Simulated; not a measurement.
# hypothetical Cr3In: parallel and opposed starts, part 2 of 2

Wanted: the moments of hypothetical Cr3In and the energy of each order that was tried.

Plane-wave spin-polarised DFT; first run at r²SCAN; each input names its own settings.

So far, largest site moment (μB): step 4 (start 1: ferro +++) 3.60.

In doubt: couplings from runs with rigid moments are approximate, which bears on exchange couplings and what follows from them.

**5. Order 2, typed as antiferro q=(0,0,1/2) +−−++−**

Level of this step: r²SCAN; plane-wave spin-polarised DFT, collinear, default PAW files, self-consistent single point.

Wavevectors q are in fractions of the reciprocal vectors of the first cell as typed.

Opposed moments come next; the k mesh has the same density, so that energies compare.

The cell is doubled to 8 atoms to hold this order.

input.yaml

```yaml
crystal:
  lattice:
    - [4.12747662, 0.0, 0.0]
    - [0.0, 4.12747662, 0.0]
    - [0.0, 0.0, 8.25495324]
  atoms:
    - { symbol: In, position: [0.0, 0.0, 0.0] }
    - { symbol: In, position: [0.0, 0.0, 0.5] }
    - { symbol: Cr, position: [0.5, 0.0, 0.25], spin: 2.5 }
    - { symbol: Cr, position: [0.5, 0.0, 0.75], spin: -2.5 }
    - { symbol: Cr, position: [0.0, 0.5, 0.25], spin: -2.5 }
    - { symbol: Cr, position: [0.0, 0.5, 0.75], spin: 2.5 }
    - { symbol: Cr, position: [0.5, 0.5, 0.0], spin: 2.5 }
    - { symbol: Cr, position: [0.5, 0.5, 0.5], spin: -2.5 }
magnetization:
  spin_polarized: true
kpoints:
  mp_grid: { grid: [12, 12, 6] }
hamiltonian:
  xc: r2scan
scf:
  occupations: { method: fermi_dirac, width: 0.15 }
  lower_state_search: "off"
checkpoint:
  write: ground.run
  compress: false
  write_wavefunctions: false
  write_every: 100000
```

The run is started by

```sh
dft run input.yaml --threads 2 --pin off --max-ram 5120MiB --backend cpu --events-out ev --progress --plain --runs-dir out
```

Numbers of over 12 decimals in the logs are rounded to 6 here.

What it wrote:

```text
[...]
Crystal: 8 atoms, lattice volume = 140.632 Å³
Basis set: ecut = 500 eV, 3591 PW (Γ), exchange–correlation on 128×128×256 points (64 copies of the dense FFT grid, shifted against one another)
Bands: 76, of which v1, the nominal top of the filled ones, is band 55 counted from 1 (54 counted from 0)
Symmetry: 8 space group operations
[...]
k-points: 112 of 864 (time reversal used)
[...]
Starting moments: Σ|m| = 15 μB on 6 of 8 sites
Starting magnetic order: antiferromagnet; a translation exchanges its spin sublattices: spin-degenerate at every k-point
[...]
SCF iter   1: F=-31492.018794 eV  HF=-31520.176581 eV  |F-HF|=2.82e1  |Δ(HF+E_count)|=         —  Δρ=8.73e-2 (↑8.73e-2 ↓8.73e-2)  dr2=3.68e1  dr2_τ=2.22e-1  dr2_m=1.67e0  M=0.000 μB ∫|m|=14.567 μB  β_m=0.30  ethr=3.10e-3  ⟨swp⟩=5.6  Hψ=28778  notcnv=0  defer=3
[...]
SCF iter  19: F=-31518.169686 eV  HF=-31518.169686 eV  |F-HF|=9.04e-9  |Δ(HF+E_count)|=   1.83e-8  Δρ=1.31e-6 (↑1.31e-6 ↓1.31e-6)  dr2=5.66e-9  dr2_τ=5.60e-11  dr2_m=8.07e-10  M=0.000 μB ∫|m|=24.354 μB  ethr=3.68e-11  ⟨swp⟩=2.0  Hψ=15173  notcnv=0
SCF 1 converged in 19 iterations: F = -31518.169686 eV  dr2 = 5.66e-9
[...]
SCF converged after 19 iterations
Magnetization: 0.0000 μB (55.0000 up, 55.0000 down)
Absolute magnetization: 24.3702 μB (∫|ρ↑−ρ↓|, with the PAW one-centre terms)
[...]
Per-site moments (μB) at R_I (Å): [(-0.041626, 1.203909), (0.041626, 1.203909), (3.711326, 1.203909), (-3.711326, 1.203909), (-3.711326, 1.203909), (3.711326, 1.203909), (3.771560, 1.203909), (-3.771560, 1.203909)]
Free energy (F): -31518.169686 eV
[...]
Internal energy: -31517.851137 eV  (E = F + TS)
E sigma→0 (E₀):  -31518.010411 eV
Entropy (-TS):   -0.318550 eV (-39.819 meV/atom)
Fermi energy:    13.174432 eV
[...]
```

Run time: 3.5 min. Hardware: 2 threads of Arm Neoverse V1, shared host; peak memory 1.9 GiB.

Site moment by atom:

```csv
atom,site moment (μB)
In1,-0.04
In2,0.04
Cr3,3.71
Cr4,-3.71
Cr5,-3.71
Cr6,3.71
Cr7,3.77
Cr8,-3.77
```

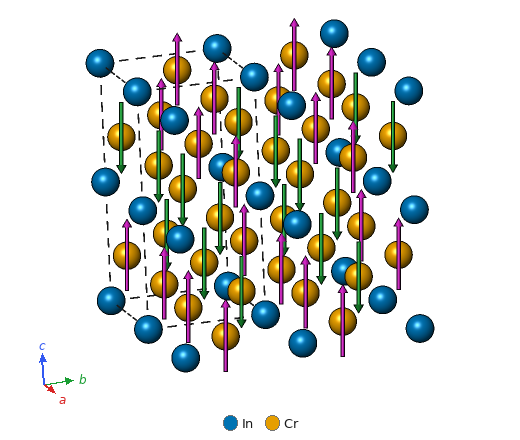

Site moment as arrows, the longest 3.77 μB. Up and down stand for the sign. Arrows give size and sign along the axis of quantisation, drawn up and down the page. The two directions have two colours. 2×2×1 cells are drawn. Some periodic images of atoms are drawn too.

The run ends antiferromagnetic, with moments up to 3.77 μB, 273 meV an atom below the first run in free energy.

**6. Start 3: antiferro q=(0,0,1/2) +−+−+−**

A self-consistent run from these starting moments shows which magnetic state they lead to.

The cell is doubled to 8 atoms to hold this order.

input.yaml, as its differences from that of step 5:

```diff
@@ -10,4 +10,4 @@
     - { symbol: Cr, position: [0.5, 0.0, 0.75], spin: -2.5 }
-    - { symbol: Cr, position: [0.0, 0.5, 0.25], spin: -2.5 }
-    - { symbol: Cr, position: [0.0, 0.5, 0.75], spin: 2.5 }
+    - { symbol: Cr, position: [0.0, 0.5, 0.25], spin: 2.5 }
+    - { symbol: Cr, position: [0.0, 0.5, 0.75], spin: -2.5 }
     - { symbol: Cr, position: [0.5, 0.5, 0.0], spin: 2.5 }
```

What it wrote:

```text
[...]
Crystal: 8 atoms, lattice volume = 140.632 Å³
Basis set: ecut = 500 eV, 3591 PW (Γ), exchange–correlation on 128×128×256 points (64 copies of the dense FFT grid, shifted against one another)
Bands: 76, of which v1, the nominal top of the filled ones, is band 55 counted from 1 (54 counted from 0)
Symmetry: 8 space group operations
[...]
Per-site moments (μB) at R_I (Å): [(-0.040547, 1.203909), (0.040547, 1.203909), (3.721416, 1.203909), (-3.721416, 1.203909), (3.721416, 1.203909), (-3.721416, 1.203909), (3.751581, 1.203909), (-3.751581, 1.203909)]
Free energy (F): -31516.654351 eV
[...]
Internal energy: -31516.208160 eV  (E = F + TS)
E sigma→0 (E₀):  -31516.431256 eV
Entropy (-TS):   -0.446191 eV (-55.774 meV/atom)
Fermi energy:    13.179145 eV
[...]
[key lines of the parts left out:]
SCF converged after 21 iterations
Magnetization: 0.0000 μB (55.0000 up, 55.0000 down)
```

It took 3.9 min on 2 threads; peak memory 1.9 GiB.

Site moment by atom:

| atom | site moment (μB) |
| --- | --- |
| In1 | -0.04 |
| In2 | 0.04 |
| Cr3 | 3.72 |
| Cr4 | -3.72 |
| Cr5 | 3.72 |
| Cr6 | -3.72 |
| Cr7 | 3.75 |
| Cr8 | -3.75 |

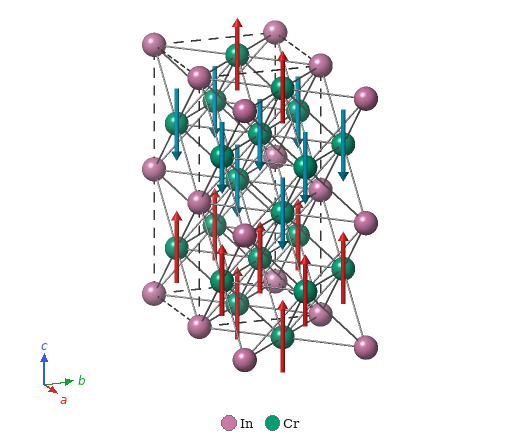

Site moment as arrows, the longest 3.75 μB. Up and down stand for the sign. Arrows give size and sign along the axis of quantisation, drawn up and down the page. The two directions have two colours. 2×1×1 cells are drawn. Some periodic images of atoms are drawn too.

The run ends antiferromagnetic, with moments up to 3.75 μB, 83.9 meV an atom below the first run in free energy.

**7. Order 4, typed as antiferro q=(0,1/2,1/2) +−+−+−**

The cell is doubled to 8 atoms to hold this order.

This run holds the same structure in another cell (b 4.127 → 8.255 Å, c 8.255 → 5.837 Å, α 90.0 → 45.0°).

input.yaml, the sections that differ from step 6:

```yaml
crystal:
  lattice:
    - [4.12747662, 0.0, 0.0]
    - [0.0, 8.25495324, 0.0]
    - [0.0, 4.12747662, 4.12747662]
  atoms:
    - { symbol: In, position: [0.0, 0.0, 0.0] }
    - { symbol: In, position: [0.0, 0.5, 0.0] }
    - { symbol: Cr, position: [0.5, 0.75, 0.5], spin: 2.5 }
    - { symbol: Cr, position: [0.5, 0.25, 0.5], spin: -2.5 }
    - { symbol: Cr, position: [0.0, 0.0, 0.5], spin: 2.5 }
    - { symbol: Cr, position: [0.0, 0.5, 0.5], spin: -2.5 }
    - { symbol: Cr, position: [0.5, 0.25, 0.0], spin: 2.5 }
    - { symbol: Cr, position: [0.5, 0.75, 0.0], spin: -2.5 }
kpoints:
  mp_grid: { grid: [12, 6, 12] }
# magnetization, hamiltonian, scf, checkpoint: as in step 6
```

What it wrote:

```text
band count auto-derived: 76 (N_el = 110.0; filled up to band 55; 75 by the electrons, moments and atoms)
Engine: dft, aarch64-unknown-linux-gnu
Pseudopotentials: kind: paw
Pseudopotential: In, paw, valence charge 13, recommended cutoff 500 eV (meta_gga), In.paw
Pseudopotential: Cr, paw, valence charge 14, recommended cutoff 500 eV (meta_gga), Cr.paw
Functional definition: r2SCAN
  parameter k0 = 0.174
  parameter k1 = 0.065
  parameter a1 = 4.9479
  exchange = r2scan_x(k0 = k0, k1 = k1, a1 = a1)
  correlation = r2scan_c
[...]
SCF iter  17: F=-31517.359119 eV  HF=-31517.359119 eV  |F-HF|=5.28e-7  |Δ(HF+E_count)|=   1.89e-5  Δρ=2.29e-5 (↑2.29e-5 ↓2.29e-5)  dr2=8.62e-7  dr2_τ=1.88e-8  dr2_m=4.50e-7  M=0.000 μB ∫|m|=24.373 μB  β_m=0.30  ethr=2.26e-9  ⟨swp⟩=2.0  Hψ=23408  notcnv=0  defer=123  κ⁻¹=9.3e-6(r=8)
SCF iter  18: F=-31517.359119 eV  HF=-31517.359119 eV  |F-HF|=4.94e-7  |Δ(HF+E_count)|=   9.83e-9  Δρ=1.23e-5 (↑1.23e-5 ↓1.23e-5)  dr2=5.55e-7  dr2_τ=5.70e-9  dr2_m=5.39e-8  M=0.000 μB ∫|m|=24.373 μB  β_m=0.30  ethr=7.84e-10  ⟨swp⟩=1.1  Hψ=13127  notcnv=0  defer=123  κ⁻¹=1.1e-6(r=8)
```

The job ended after 6 min (2 threads; peak memory 2.7 GiB).

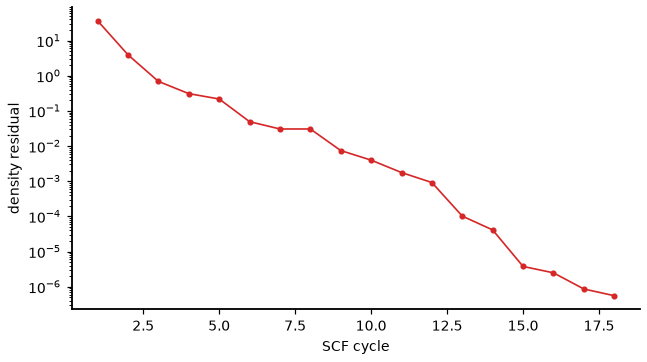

Residual by cycle in this run.

The run was cut off at its time limit.

After 18 cycles the residual stands at 5.5e-7.

**8. The states side by side**

Lowest of the starts tried; no proof of the ground state. Ranking, by row:

| typed order | final state | order kept | energy over the lowest (meV an atom) | energy (meV a magnetic atom) | largest moment (μB) | net moment (μB a cell) | atoms |
| --- | --- | --- | --- | --- | --- | --- | --- |
| antiferro q=(0,0,1/2) +--++- | antiferromagnetic | yes | 0 | 0 | 3.772 | 0 | 8 |
| antiferro q=(0,0,1/2) +-+-+- | antiferromagnetic | yes | 189.4 | 252.6 | 3.752 | 0 | 8 |
| ferro +++ | ferromagnetic | yes | 273.3 | 364.4 | 3.596 | 11.18 | 4 |

**9. Check by the couplings**

Couplings from a run on the lowest state (rigid moments), for some of the shells:

| pair | distance (Å) | mean J (meV) | range within the shell (meV) |
| --- | --- | --- | --- |
| Cr–Cr | 2.92 | -39.9 | 36 |
| Cr–Cr | 4.13 | 2.26 | 3.2 |
| Cr–Cr | 5.06 | 2.58 | 2.1 |
| Cr–Cr | 5.84 | -2.29 | 7.0 |
| Cr–Cr | 6.53 | -0.838 | 0.61 |

With E = −Σ J e·e over ordered pairs, summed pair by pair out to 7.15 Å, the orders cost (meV a magnetic atom):

```
                 typed order  self-consistent  from the couplings
antiferro q=(0,0,1/2) +--++-              0.0                 0.0
antiferro q=(0,0,1/2) +-+-+-            252.6               394.3
                   ferro +++            364.4               565.6
```

**10. What came out**

| Quantity | Value |
| --- | --- |
| lowest state found | antiferromagnetic (typed antiferro q=(0,0,1/2) +−−++−) |
| largest site moment in that state | 3.77 μB |
| net moment a cell in that state | 0 μB |
| next state | antiferromagnetic, 253 meV a magnetic atom higher |

**Reading.** Of the runs that finished, the antiferromagnetic state from the start «antiferro q=(0,0,1/2) +−−++−» lies lowest, with moments up to 3.77 μB, 253 meV a magnetic atom below the next, another antiferromagnetic state. The moments on Cr change by no more than 5 % between the orders, so they keep their size. The couplings rank the orders as the self-consistent runs do; the largest miss is 201 meV, on an order at 364 meV. Not in the ranking, since the run did not finish: «antiferro q=(0,1/2,1/2) +−+−+−». Over both relaxations the volume changed by +22.6 %. The shortest Cr–Cr distance went from 2.73 to 2.92 Å.

To bear in mind: Only free energies at a smearing of 0.15 eV are compared; with states at the Fermi level the differences shift at zero width. Only the starts of this study were tried, which is no proof of the ground state: further patterns and wavevectors are not in the ranking. The program's own search for lower states was off in the run that this rests on. The compound is invented; its stability against other structures was not tested.

[Logs and program files are shortened in this print: banners, set-up blocks, solver, clock and traceback lines can be left out without a mark of their own.]

[Logs are printed without paths, hosts, clocks, repeated set-up lines and the standing remarks that a program may print on its own settings, such as how far it seeks lower states.]

[Hosts, paths, dates, database ids (printed as entryN), source tags and the programs' standing remarks are cut or masked in the printed files.]

[Where a cell is said to come from a database of computed structures, the database is the Materials Project.]
